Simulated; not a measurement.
# C₂H₄BrF: single points with varied inputs

How do the results and run time of C₂H₄BrF respond when the settings are drawn wide?

Method: the settings change from run to run; program: unnamed code, Gaussian basis.

## Step 1: The relaxed structure

The geometry comes from an earlier relaxation with PBE0-D4 in a triple-zeta def2 set; it is a stationary point, not always the lowest conformer.

SMILES `CC(F)Br`, 8 atoms, charge 0, spin multiplicity 1.

Atoms are counted from 1 here; the program's logs count them from 0.

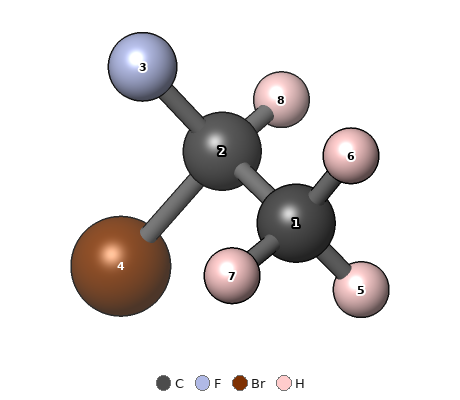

The geometry (carbon dark grey, fluorine light blue, bromine brown, hydrogen pink); atoms are numbered from 1 in the order of the file.

As a file:

```mol
C2H4BrF
  3D, bonds by distance, orders not assigned

  8  7  0  0  0  0  0  0  0  0999 V2000
    0.0989    0.8031    0.0522 C   0  0
   -0.1060   -0.6795    0.1046 C   0  0
    0.9411   -1.2820    0.7285 F   0  0
   -0.2680   -1.4303   -1.6932 Br  0  0
   -0.7496    1.2856   -0.4323 H   0  0
    0.1907    1.1836    1.0728 H   0  0
    1.0079    1.0410   -0.5006 H   0  0
   -1.0229   -0.9786    0.6120 H   0  0
  1  2  8  0
  2  3  8  0
  2  4  8  0
  1  5  8  0
  1  6  8  0
  1  7  8  0
  2  8  8  0
M  END
```

## Step 2: PBE/def2-mTZVP

Set apart from the defaults: a grid of angular degree 11.

in.yaml reads:

```yaml
crystal:
  periodic: [false, false, false]
  atoms:
    - {symbol: C, position_ang: [0.098875, 0.803052, 0.052164]}
    - {symbol: C, position_ang: [-0.105959, -0.679545, 0.104588]}
    - {symbol: F, position_ang: [0.941121, -1.281956, 0.728505]}
    - {symbol: Br, position_ang: [-0.268028, -1.430344, -1.693240]}
    - {symbol: H, position_ang: [-0.749580, 1.285647, -0.432259]}
    - {symbol: H, position_ang: [0.190735, 1.183625, 1.072834]}
    - {symbol: H, position_ang: [1.007934, 1.041029, -0.500558]}
    - {symbol: H, position_ang: [-1.022897, -0.978608, 0.611965]}
basis:
  gaussian: {orbitals: def2-mTZVP, final_grid: {core_spheres: 5, valence_spheres: 4, degree: 11}}
hamiltonian: {xc: {name: PBE}}
```

The run is started by

```sh
dft run in.yaml --threads 2 --pin off --events-out ev --progress --plain --max-ram 32768MiB --backend cpu
```

What it wrote:

```text
Functional definition: PBE
  name "PBE"
  cite "Perdew, Burke & Ernzerhof, Phys. Rev. Lett. 77, 3865 (1996) doi:10.1103/PhysRevLett.77.3865"
  parent pbe
  parameter kappa = 0.804
  parameter beta = 0.06672455060314922
  exchange = pbe_x(kappa = kappa, mu = beta*pi^2/3)
  correlation = pbe_c(beta = beta)
1053 factors; their error is unknown
mean field evaluation 1: about -74879.9320 eV, gradient 6.2e1 eV
mean field evaluation 2: about -74866.1873 eV, gradient 9.1e1 eV
mean field evaluation 4: about -74888.0843 eV, gradient 8.8e0 eV
mean field evaluation 8: about -74888.2705 eV, gradient 5.0e-1 eV
mean field evaluation 16: about -74888.2058 eV, gradient 8.6e-4 eV
mean field -74888.20583967 eV, -2752.0908035589 hartree, gradient 2.8e-5 eV, S^2 0.000000; 0 other end points of the search recorded, 0 dependent functions left out
reference -74888.20586700 eV, -2752.0908045632 hartree; 30, 30 occupied and 75, 75 virtual orbitals, 1053 factors
Total energy: -74888.20586700 eV, -2752.0908045632 hartree
```

Run time: 1.2 s. Hardware: 2 threads, shared host.

## Step 3: wB97X/ANO-RCC-VTZP

Options: atoms shaken by 0.15 Å, the search for lower states set to full.

in.yaml reads:

```yaml
crystal:
  periodic: [false, false, false]
  atoms:
    - {symbol: C, position_ang: [0.272788, 0.839522, -0.242104]}
    - {symbol: C, position_ang: [0.031209, -0.666325, 0.260360]}
    - {symbol: F, position_ang: [1.060431, -1.332782, 0.690110]}
    - {symbol: Br, position_ang: [-0.318433, -1.671856, -1.614101]}
    - {symbol: H, position_ang: [-0.832059, 1.258203, -0.302413]}
    - {symbol: H, position_ang: [-0.049413, 1.148757, 1.164438]}
    - {symbol: H, position_ang: [0.962740, 0.946578, -0.582852]}
    - {symbol: H, position_ang: [-0.899518, -0.997125, 0.738558]}
basis:
  gaussian: {orbitals: ANO-RCC-VTZP}
hamiltonian: {xc: {name: wB97X}}
scf: {lower_state_search: full}
output: {forces: true}
```

Launched as before.

What it wrote, shortened:

```text
Functional definition: wB97X
  name "wB97X"
  cite "Chai & Head-Gordon, J. Chem. Phys. 128, 084106 (2008) doi:10.1063/1.2834918"
  cite "Becke, J. Chem. Phys. 107, 8554 (1997) doi:10.1063/1.475007"
[...]
  # The coefficients of nought are those of the uniform gas.
[...]
      + exact_x_lr(omega)
[...]
      + integral(e_c_pw_opposite_spin*poly(b97_u_opposite, 1, cos1, cos2, cos3, cos4))
1321 factors; their error is unknown
326 factors; integrals over basis functions are off by at most 1.9e-5 eV
[...]
mean field -75776.59642957 eV, -2784.7385555649 hartree, gradient 3.2e-5 eV, S^2 0.000000; 0 other end points of the search recorded, 0 dependent functions left out
[...]
reference -75776.59637926 eV, -2784.7385537161 hartree; 30, 30 occupied and 159, 159 virtual orbitals, 1321 factors
Total energy: -75776.59637926 eV, -2784.7385537161 hartree
Relativity: scalar
Atom 0 at     0.272788     0.839522    -0.242104 Å, force   -30.817399    -6.404999    20.345664 eV/Å
Atom 1 at     0.031209    -0.666325     0.260360 Å, force    -1.115587     0.703621    -4.757744 eV/Å
Atom 2 at     1.060431    -1.332782     0.690110 Å, force     1.321021     0.082536     1.233732 eV/Å
Atom 3 at    -0.318433    -1.671856    -1.614101 Å, force    -0.081842     0.290302     0.645121 eV/Å
Atom 4 at    -0.832059     1.258203    -0.302413 Å, force     2.876036    -0.693702    -1.728386 eV/Å
Atom 5 at    -0.049413     1.148757     1.164438 Å, force     2.456503     0.123828    -3.479866 eV/Å
Atom 6 at     0.962740     0.946578    -0.582852 Å, force    24.979675     5.057165   -12.465447 eV/Å
Atom 7 at    -0.899518    -0.997125     0.738558 Å, force     0.381592     0.841250     0.206926 eV/Å
Dipole moment:    -0.132660     0.542513     0.458280 e Å
```

It took 27 s on 2 threads, shared host; peak memory 0.76 GiB.

Largest force 37.479 eV/Å, dipole 3.47 D.

## Step 4: HSE06/def2-TZVPP

in.yaml reads:

```yaml
crystal:
  periodic: [false, false, false]
  atoms:
    - {symbol: C, position_ang: [0.098875, 0.803052, 0.052164]}
    - {symbol: C, position_ang: [-0.105959, -0.679545, 0.104588]}
    - {symbol: F, position_ang: [0.941121, -1.281956, 0.728505]}
    - {symbol: Br, position_ang: [-0.268028, -1.430344, -1.693240]}
    - {symbol: H, position_ang: [-0.749580, 1.285647, -0.432259]}
    - {symbol: H, position_ang: [0.190735, 1.183625, 1.072834]}
    - {symbol: H, position_ang: [1.007934, 1.041029, -0.500558]}
    - {symbol: H, position_ang: [-1.022897, -0.978608, 0.611965]}
basis:
  gaussian: {orbitals: def2-TZVPP}
hamiltonian: {xc: {name: HSE06}}
```

Same command.

What it wrote, shortened:

```text
Functional definition: HSE06
  name "HSE06"
  cite "Heyd, Scuseria & Ernzerhof, J. Chem. Phys. 118, 8207 (2003) doi:10.1063/1.1564060"
  cite "Krukau, Vydrov, Izmaylov & Scuseria, J. Chem. Phys. 125, 224106 (2006) doi:10.1063/1.2404663"
  cite "Heyd & Scuseria, J. Chem. Phys. 120, 7274 (2004) doi:10.1063/1.1668634"
  cite "Ernzerhof & Perdew, J. Chem. Phys. 109, 3313 (1998) doi:10.1063/1.476928"
  cite "Perdew, Burke & Ernzerhof, Phys. Rev. Lett. 77, 3865 (1996) doi:10.1103/PhysRevLett.77.3865"
  parent pbe
[...]
  # The whole range is PBE's own exchange, as in plane waves. The composition of these papers is wPBEh.
[...]
1165 factors; their error is unknown
87 factors; integrals over basis functions are off by at most 4.5e-7 eV
[...]
mean field -74891.20072178 eV, -2752.2008634465 hartree, gradient 5.2e-5 eV, S^2 0.000000; 0 other end points of the search recorded, 0 dependent functions left out
reference -74891.20075504 eV, -2752.2008646686 hartree; 30, 30 occupied and 167, 167 virtual orbitals, 1165 factors
Total energy: -74891.20075504 eV, -2752.2008646686 hartree
```

Wall time 5.5 s (2 threads, shared host).

## Step 5: SPW92/def2-SVP

Set apart from the defaults: charge +1, multiplicity 2.

Edit in.yaml of step 4 so:

```diff
@@ -12,3 +12,6 @@
 basis:
-  gaussian: {orbitals: def2-TZVPP}
-hamiltonian: {xc: {name: HSE06}}
+  gaussian: {orbitals: def2-SVP}
+total_charge: 1
+magnetization: {spin_polarized: true, initial_magnetization: 1}
+hamiltonian: {xc: {name: SPW92}}
+output: {forces: true}
```

Launched as before.

What it wrote, shortened:

```text
Functional definition: SPW92
  name "SPW92"
  cite "Dirac, Proc. Camb. Phil. Soc. 26, 376 (1930) doi:10.1017/S0305004100016108"
  cite "Slater, Phys. Rev. 81, 385 (1951) doi:10.1103/PhysRev.81.385"
  cite "Perdew & Wang, Phys. Rev. B 45, 13244 (1992) doi:10.1103/PhysRevB.45.13244"
[...]
1041 factors; their error is unknown
[...]
mean field -74745.37292694 eV, -2746.8417908317 hartree, gradient 1.0e-5 eV, S^2 0.750600; 8 other end points of the search recorded, 0 dependent functions left out
[...]
reference -74745.37295137 eV, -2746.8417917295 hartree; 30, 29 occupied and 64, 65 virtual orbitals, 1041 factors
Total energy: -74745.37295137 eV, -2746.8417917295 hartree
Atom 0 at     0.098875     0.803052     0.052164 Å, force    -0.360607     0.005917    -0.462511 eV/Å
Atom 1 at    -0.105959    -0.679545     0.104588 Å, force     3.139299    -0.835878     0.230342 eV/Å
Atom 2 at     0.941121    -1.281956     0.728505 Å, force    -1.326554     0.600694    -0.648199 eV/Å
Atom 3 at    -0.268028    -1.430344    -1.693240 Å, force    -0.207313     0.114178     0.257492 eV/Å
Atom 4 at    -0.749580     1.285647    -0.432259 Å, force    -0.543628     0.375668    -0.246655 eV/Å
Atom 5 at     0.190735     1.183625     1.072834 Å, force     0.002536    -0.001588     0.720105 eV/Å
Atom 6 at     1.007934     1.041029    -0.500558 Å, force     0.611094     0.095669    -0.294884 eV/Å
Atom 7 at    -1.022897    -0.978608     0.611965 Å, force    -1.314827    -0.354659     0.444310 eV/Å
Dipole moment:    -0.280966     0.423273     0.195489 e Å
```

Run time: 4.6 s. Hardware: 2 threads, shared host.

Largest force 3.257 eV/Å, ⟨S²⟩ 0.751.

## Step 6: wPBEh/def2-TZVPD

Set apart from the defaults: unrestricted orbitals, relativity set to scalar, the search for lower states set to full.

Edit in.yaml of step 5 so:

```diff
@@ -12,6 +12,6 @@
 basis:
-  gaussian: {orbitals: def2-SVP}
-total_charge: 1
-magnetization: {spin_polarized: true, initial_magnetization: 1}
-hamiltonian: {xc: {name: SPW92}}
+  gaussian: {orbitals: def2-TZVPD}
+magnetization: {spin_polarized: true, initial_magnetization: 0}
+hamiltonian: {xc: {name: wPBEh}, pseudopotentials: {relativity: scalar}}
+scf: {lower_state_search: full}
 output: {forces: true}
```

Launched as before.

What it wrote, shortened:

```text
Functional definition: wPBEh
  name "wPBEh"
  cite "Heyd, Scuseria & Ernzerhof, J. Chem. Phys. 118, 8207 (2003) doi:10.1063/1.1564060"
  cite "Krukau, Vydrov, Izmaylov & Scuseria, J. Chem. Phys. 125, 224106 (2006) doi:10.1063/1.2404663"
  cite "Heyd & Scuseria, J. Chem. Phys. 120, 7274 (2004) doi:10.1063/1.1668634"
  cite "Ernzerhof & Perdew, J. Chem. Phys. 109, 3313 (1998) doi:10.1063/1.476928"
  cite "Perdew, Burke & Ernzerhof, Phys. Rev. Lett. 77, 3865 (1996) doi:10.1103/PhysRevLett.77.3865"
  parent pbe
[...]
1221 factors; their error is unknown
118 factors; integrals over basis functions are off by at most 2.1e-5 eV
[...]
mean field -75567.45236958 eV, -2777.0526531233 hartree, gradient 2.9e-5 eV, S^2 0.000000; 0 other end points of the search recorded, 0 dependent functions left out
[...]
reference -75567.45242672 eV, -2777.0526552229 hartree; 30, 30 occupied and 177, 177 virtual orbitals, 1221 factors
Total energy: -75567.45242672 eV, -2777.0526552229 hartree
Relativity: scalar
Atom 0 at     0.098875     0.803052     0.052164 Å, force     0.004586    -0.011806    -0.001891 eV/Å
Atom 1 at    -0.105959    -0.679545     0.104588 Å, force    -0.082335     0.045583    -0.091169 eV/Å
Atom 2 at     0.941121    -1.281956     0.728505 Å, force     0.055218    -0.034857     0.037860 eV/Å
Atom 3 at    -0.268028    -1.430344    -1.693240 Å, force     0.007354     0.013159     0.044147 eV/Å
Atom 4 at    -0.749580     1.285647    -0.432259 Å, force     0.006181    -0.006471     0.005686 eV/Å
Atom 5 at     0.190735     1.183625     1.072834 Å, force    -0.003410    -0.009205    -0.003664 eV/Å
Atom 6 at     1.007934     1.041029    -0.500558 Å, force    -0.005568     0.000869     0.003834 eV/Å
Atom 7 at    -1.022897    -0.978608     0.611965 Å, force     0.017974     0.002727     0.005198 eV/Å
Dipole moment:    -0.199712     0.370706     0.191627 e Å
```

It took 15 s on 2 threads, shared host; peak memory 0.77 GiB.

Largest force 0.131 eV/Å, dipole 2.22 D, ⟨S²⟩ 0.000.

(Part 1 of 2 ends here.)
